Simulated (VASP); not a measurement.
# Lattice of CaCo2As2 across functionals and dispersion corrections, part 4 of 7

Aim: relax CaCo2As2 at several levels and hold each cell against experiment. The start is a computed cell from the Materials Project.

VASP 6.6.1, plane waves and PAW; the level of theory is named at each step.

So far. Step 6 (Magnetic order: antiferromagnetic, q = (1/2, 0, 0)): The energy lies +10.0 meV an atom from the first pattern. The moments fall under 0.1 μB, and the mesh shows no gap. Step 7 (The orders side by side): The session goes on in the lowest magnetic state found: ferromagnetic. The next one lies 0.8 meV an atom higher. Differences this small don't decide the order on unrelaxed cells.

## 8. Relaxation with LDA

This step: LDA, spin-polarised from a ferromagnetic start; plane waves and PAW (Ca_sv, Co, As) (VASP 6.6.1).

System of this step: CaCo2As2. Symmetry: I4/mmm, No. 139, tetragonal system. The conventional cell has a = 4.009 Å, b = 4.009 Å, c = 10.094 Å, α = 90.00°, β = 90.00°, γ = 90.00°. Ca has 10 As at 3.15 to 3.67 Å and 8 Co at 3.22 Å nearest. Co has 4 As at 2.31 Å and 4 Co at 2.83 Å and 4 Ca at 3.22 Å nearest. Nearest to As lie 4 Co at 2.31 Å and 5 As at 2.76 to 3.64 Å and 5 Ca at 3.15 to 3.67 Å. Farther neighbours are not listed.

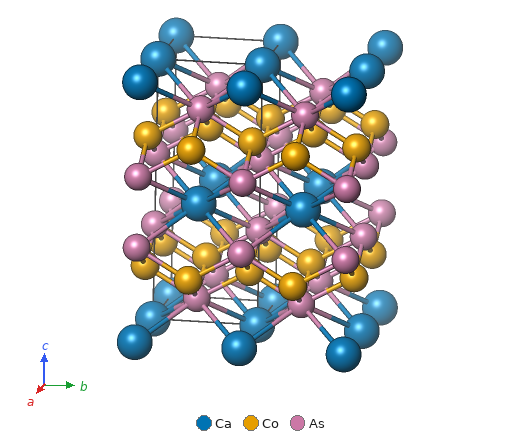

The cell of this step (calcium blue, cobalt orange, arsenic pink). 2×2×1 conventional cells are drawn. Some periodic images of atoms are drawn too.

The start need not lie at this functional's minimum. ISIF = 3 frees volume, shape and positions, and EDIFFG sets the threshold on forces and stress at which the search stops.

The input, INCAR:

```
SYSTEM = CaCo2As2
PREC = Accurate
ENCUT = 520
EDIFF = 1E-06
NELM = 100
ISMEAR = -1
SIGMA = 0.05
LREAL = .FALSE.
ALGO = Normal
GGA = CA
NBANDS = 28
ISPIN = 2
MAGMOM = 0.01 0.58 0.58 0.01 0.01
LASPH = .TRUE.
LMAXMIX = 4
LORBIT = 11
LWAVE = .FALSE.
LCHARG = .FALSE.
KPAR = 8
IBRION = 2
NSW = 60
ISIF = 3
EDIFFG = -0.01
```

The input, POSCAR:

```
CaCo2As2
1.0
   -2.0043614094      2.0043614094      5.0470084001
    2.0043614094     -2.0043614094      5.0470084001
    2.0043614094      2.0043614094     -5.0470084001
Ca Co As
1 2 2
Direct
    0.0000000000      0.0000000000      0.0000000000
    0.7500000000      0.2500000000      0.5000000000
    0.2500000000      0.7500000000      0.5000000000
    0.3634838400      0.3634838400      0.0000000000
    0.6365161600      0.6365161600      0.0000000000
```

The input, KPOINTS:

```
Automatic mesh
0
Gamma
8 8 8
0 0 0
```

PAW data sets: Ca_sv, Co and As (PBE family, release 64).

Run with:

```sh
> mpirun -np 8 vasp_std
```

Log:

```text
[... set-up lines as in an earlier step ...]
 entering main loop
       N       E                     dE             d eps       ncg     rms          rms(c)
DAV:   1     0.281720536886E+03    0.28172E+03   -0.16789E+04  6608   0.142E+03
DAV:   2    -0.164354676670E+02   -0.29816E+03   -0.28771E+03  6668   0.340E+02
DAV:   3    -0.346831914039E+02   -0.18248E+02   -0.17651E+02  7920   0.962E+01
DAV:   4    -0.356549101574E+02   -0.97172E+00   -0.95842E+00 11608   0.184E+01
DAV:   5    -0.356731752255E+02   -0.18265E-01   -0.18232E-01  8692   0.214E+00    0.182E+01
DAV:   6    -0.460364009404E+02   -0.10363E+02   -0.93712E+01  8812   0.111E+02    0.304E+01
DAV:   7    -0.327376938480E+02    0.13299E+02   -0.32991E+01  8216   0.847E+01    0.418E+00
DAV:   8    -0.329180592267E+02   -0.18037E+00   -0.48973E+00  9980   0.134E+01    0.316E+00
DAV:   9    -0.328506879851E+02    0.67371E-01   -0.41814E-01 10384   0.700E+00    0.918E-01
DAV:  10    -0.328585213449E+02   -0.78334E-02   -0.29178E-02 10088   0.131E+00    0.391E-01
DAV:  11    -0.328600193787E+02   -0.14980E-02   -0.52574E-03 10376   0.717E-01    0.166E-01
DAV:  12    -0.328600470417E+02   -0.27663E-04   -0.68715E-04  9524   0.205E-01    0.736E-02
DAV:  13    -0.328600847031E+02   -0.37661E-04   -0.14014E-04  9116   0.127E-01    0.259E-02
DAV:  14    -0.328600861653E+02   -0.14622E-05   -0.13276E-05  8304   0.258E-02    0.120E-02
DAV:  15    -0.328600857637E+02    0.40153E-06   -0.29423E-06  6140   0.192E-02
   1 F= -.32860086E+02 E0= -.32846797E+02  d E =-.328601E+02  mag=     1.2156
 curvature:   0.00 expect dE= 0.000E+00 dE for cont linesearch  0.000E+00
 trial: gam= 0.00000 g(F)=  0.161E-03 g(S)=  0.256E+00 ort = 0.000E+00 (trialstep = 0.100E+01)
 search vector abs. value=  0.256E+00
 bond charge predicted
       N       E                     dE             d eps       ncg     rms          rms(c)
DAV:   1    -0.361088236126E+02   -0.32487E+01   -0.48556E+01  7412   0.763E+01    0.159E+01
DAV:   2    -0.426082475939E+02   -0.64994E+01   -0.65664E+01  8792   0.103E+02    0.240E+01
DAV:   3    -0.327866788465E+02    0.98216E+01   -0.28896E+01  8080   0.820E+01    0.327E+00
DAV:   4    -0.329539052216E+02   -0.16723E+00   -0.35880E+00  8584   0.969E+00    0.296E+00
DAV:   5    -0.328770439299E+02    0.76861E-01   -0.45994E-01 11468   0.729E+00    0.107E+00
DAV:   6    -0.328814217057E+02   -0.43778E-02   -0.21595E-02  8712   0.974E-01    0.635E-01
DAV:   7    -0.328834350230E+02   -0.20133E-02   -0.64180E-03 12384   0.497E-01    0.440E-01
DAV:   8    -0.328841333107E+02   -0.69829E-03   -0.17864E-03 11516   0.347E-01    0.140E-01
DAV:   9    -0.328842172348E+02   -0.83924E-04   -0.38219E-04 10820   0.167E-01    0.375E-02
DAV:  10    -0.328842187483E+02   -0.15135E-05   -0.31999E-05  9228   0.445E-02    0.276E-02
DAV:  11    -0.328842180608E+02    0.68752E-06   -0.63637E-06  8636   0.278E-02
   2 F= -.32884218E+02 E0= -.32870124E+02  d E =-.241323E-01  mag=     1.0266
[... from here on, the cycles between the ionic steps are left out ...]
   3 F= -.32934573E+02 E0= -.32921033E+02  d E =-.744876E-01  mag=     1.1152
   4 F= -.32948886E+02 E0= -.32935275E+02  d E =-.143125E-01  mag=     1.0880
   5 F= -.32953683E+02 E0= -.32939729E+02  d E =-.191096E-01  mag=     1.0442
   6 F= -.32953681E+02 E0= -.32939709E+02  d E =-.191075E-01  mag=     1.0422
   7 F= -.32953941E+02 E0= -.32939977E+02  d E =-.260086E-03  mag=     1.0322
   8 F= -.32954060E+02 E0= -.32940107E+02  d E =-.379158E-03  mag=     1.0193
   9 F= -.32954055E+02 E0= -.32940132E+02  d E =0.502140E-05  mag=     1.0198
 trial-energy change:    0.000005  1 .order    0.000010   -0.000141    0.000161
 step:   0.6772(harm=  0.6458)  dis= 0.00001  next Energy=   -32.954095 (dE=-0.353E-04)
 bond charge predicted
       N       E                     dE             d eps       ncg     rms          rms(c)
DAV:   1    -0.329547969889E+02   -0.74159E-03   -0.10492E-02  7168   0.113E+00    0.220E-01
DAV:   2    -0.329563007141E+02   -0.15037E-02   -0.14431E-02  8792   0.156E+00    0.370E-01
DAV:   3    -0.329541308134E+02    0.21699E-02   -0.68931E-03  8600   0.112E+00    0.484E-02
DAV:   4    -0.329541074912E+02    0.23322E-04   -0.35973E-04  9496   0.104E-01    0.271E-02
DAV:   5    -0.329541011496E+02    0.63416E-05   -0.18327E-05  9780   0.461E-02    0.123E-02
DAV:   6    -0.329541002745E+02    0.87504E-06   -0.24082E-06  6548   0.136E-02
  10 F= -.32954100E+02 E0= -.32940160E+02  d E =-.402684E-04  mag=     1.0196
 curvature:  -0.41 expect dE=-0.139E-04 dE for cont linesearch -0.973E-05
 trial: gam= 0.00000 g(F)=  0.797E-05 g(S)=  0.263E-04 ort =-0.556E-04 (trialstep = 0.124E+01)
 search vector abs. value=  0.343E-04
 reached required accuracy - stopping structural energy minimisation
```

Run time: 9.5 min. Hardware: 8 MPI ranks of Intel Xeon Platinum 8375C at 2.90GHz (Ice Lake), shared host; peak memory 3.7 GiB; 76 min of CPU time.

Parts of OUTCAR (step 8):

```text
   k-points           NKPTS =     59   k-points in BZ     NKDIM =     59   number of bands    NBANDS=     28

   ENCUT  =  520.0 eV  38.22 Ry    6.18 a.u.  10.76 10.76 10.76*2*pi/ulx,y,z

   NELECT =      38.0000    total number of electrons

 E-fermi :   7.5715

 spin component 1
 k-point     1 :       0.0000    0.0000    0.0000
  band No.  band energies     occupation
    ...
     15       6.0527      1.00000
     16       6.4474      1.00000
     17       6.5576      1.00000
     18       6.5576      1.00000
     19       6.8960      1.00000
     20       8.0348      0.00009
     21       8.9922      0.00000
     22       8.9922      0.00000
     23      10.5827      0.00000
     24      11.3372      0.00000
    ...

 k-point     2 :       0.1250    0.0000   -0.0000
  band No.  band energies     occupation
    ...
     15       6.0612      1.00000
     16       6.3586      1.00000
     17       6.3696      1.00000
     18       6.4515      1.00000
     19       7.1400      0.99982
     20       7.6664      0.13037
     21       8.7822      0.00000
     22       9.2812      0.00000
     23      11.0785      0.00000
     24      11.4575      0.00000
    ...

  Total       -0.0249529     -0.0249529     -0.0384706      0.0000000      0.0000000     -0.0000000
  in kB       -0.5226089     -0.5226089     -0.8057209      0.0000000      0.0000000     -0.0000000
  external PRESSURE =      -0.6169796 kB  Pullay stress =       0.0000000 kB

 POSITION                                       TOTAL-FORCE (eV/Angst)
 -----------------------------------------------------------------------------------
      0.00000      0.00000      0.00000         0.000000      0.000000      0.000000
     -0.00000      1.95160      2.51062         0.000000      0.000000      0.000000
      1.95160     -0.00000      2.51062         0.000000      0.000000      0.000000
      0.00000      0.00000      3.68807        -0.000000     -0.000000     -0.009087
      0.00000      0.00000      6.35443         0.000000      0.000000      0.009087
 -----------------------------------------------------------------------------------
    total drift:                                0.000000     -0.000000      0.000000

  FREE ENERGIE OF THE ION-ELECTRON SYSTEM (eV)
  ---------------------------------------------------
  free  energy   TOTEN  =       -32.9541002745 eV

  energy  without entropy=      -32.9262205262  energy(sigma->0) =      -32.94016040

 reached required accuracy - stopping structural energy minimisation

 magnetization (x)
# of ion       s       p       d       tot
------------------------------------------
    1       -0.001   0.001   0.008   0.008
    2        0.007   0.001   0.483   0.491
    3        0.007   0.001   0.483   0.491
    4        0.002   0.006  -0.002   0.006
    5        0.002   0.006  -0.002   0.006
--------------------------------------------------
tot          0.016   0.016   0.969   1.000

[... 4 parts as in an earlier step ...]

[... 16 further parts left out ...]
```

The magnetic order is the lowest of the few collinear ones that converged above; longer or canted patterns were not tried. The run keeps the 16 symmetry operations of its start, so it cannot find a distortion of lower symmetry.

Step by step:

```
step  energy less that of the first step (eV)  largest force (eV/Å)  pressure (GPa)  volume (Å³)
   1                                   0.0000                0.0408           -5.76        81.10
   2                                  -0.0241                0.9115            5.75        74.44
   3                                  -0.0745                0.4499            0.06        77.32
   4                                  -0.0888                0.2215           -0.01        76.87
   5                                  -0.0936                0.0118           -0.01        76.44
   6                                  -0.0936                0.0210            0.01        76.43
   7                                  -0.0939                0.0110            0.06        76.42
   8                                  -0.0940                0.0016            0.12        76.41
   9                                  -0.0940                0.0204           -0.14        76.59
  10                                  -0.0940                0.0091           -0.06        76.50
```

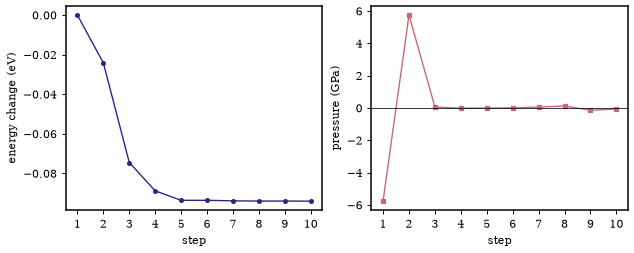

Energy and pressure along the relaxation.

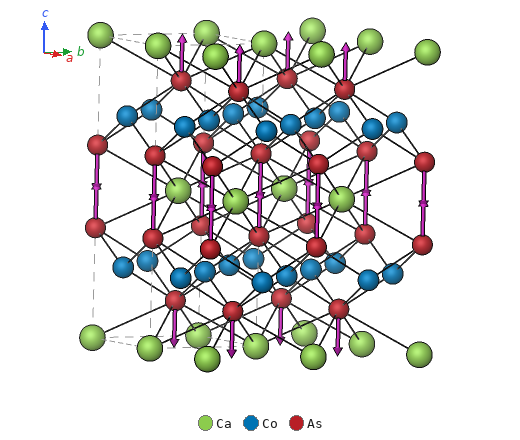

Displacements in the relaxation, exaggerated, measured against the changing cell; the longest in the cell stands for 0.04 Å. 2×2×1 conventional cells are drawn. Some periodic images of atoms are drawn too.

```
conventional cell, symmetrised  before   after  change
                         a (Å)   4.009   3.903  -2.6 %
                         b (Å)   4.009   3.903  -2.6 %
                         c (Å)  10.094  10.042  -0.5 %
              volume (Å³/atom)   16.22   15.30  -5.7 %
```

The atoms that moved most (Å, as changes of fractional coordinates times the final cell):

```
atom     dx     dy      dz  length
 As4  0.000  0.000   0.038   0.038
 As5  0.000  0.000  -0.038   0.038
```

The relaxed structure:

```
Ca Co As
1.0
    -1.95160    1.95160    5.02125
     1.95160   -1.95160    5.02125
     1.95160    1.95160   -5.02125
Ca Co As
1 2 2
Direct
  0.00000 0.00000 0.00000
  0.75000 0.25000 0.50000
  0.25000 0.75000 0.50000
  0.36725 0.36725 0.00000
  0.63275 0.63275 0.00000
```

This step gave:

```
electrons                                         : 38
bands                                             : 28
irreducible k-points                              : 59
symmetry operations                               : 16
free energy (TOTEN)                               : -32.95 eV
energy at zero smearing                           : -32.94 eV
Fermi energy                                      : 7.572 eV
pressure                                          : -0.06170 GPa
moment of the cell, from the last line of the log : 1.020 μB
SCF cycles over all ionic steps                   : 83
```

Spin moment in the PAW sphere by atom:

```
atom  spin moment in the PAW sphere (μB)
 Ca1                               0.008
 Co2                               0.491
 Co3                               0.491
 As4                               0.006
 As5                               0.006
```

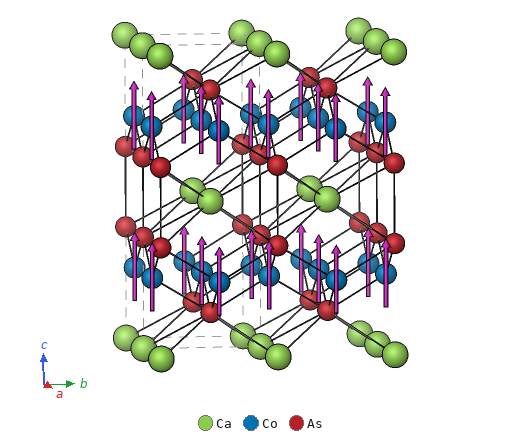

Spin moment in the PAW sphere as arrows, the longest 0.491 μB. Up and down stand for the sign. Arrows give size and sign along the axis of quantisation, drawn up and down the page. 2×2×1 conventional cells are drawn. Some periodic images of atoms are drawn too.

It ends with a largest force of 0.009 eV/Å and a pressure of -0.06 GPa. The conventional cell has a = 3.903 and c = 10.042 Å. The largest moment is 0.49 μB.

(Part 4 of 7 ends here.)

[Lines on the potential files, build, host, timing and source positions are cut from VASP's logs without a mark.]

[Logs are printed without paths, hosts, clocks, repeated set-up lines and the standing remarks that a program may print on its own settings, such as how far it seeks lower states.]

[Hosts, paths, dates, database ids (printed as entryN), source tags and the programs' standing remarks are cut or masked in the printed files.]

[A measured line is paired with the nearest computed mode of its activity, which favours agreement.]

[In band tables of VASP the shares of atoms and orbitals are scaled to a sum of 1 inside the atoms' spheres.]
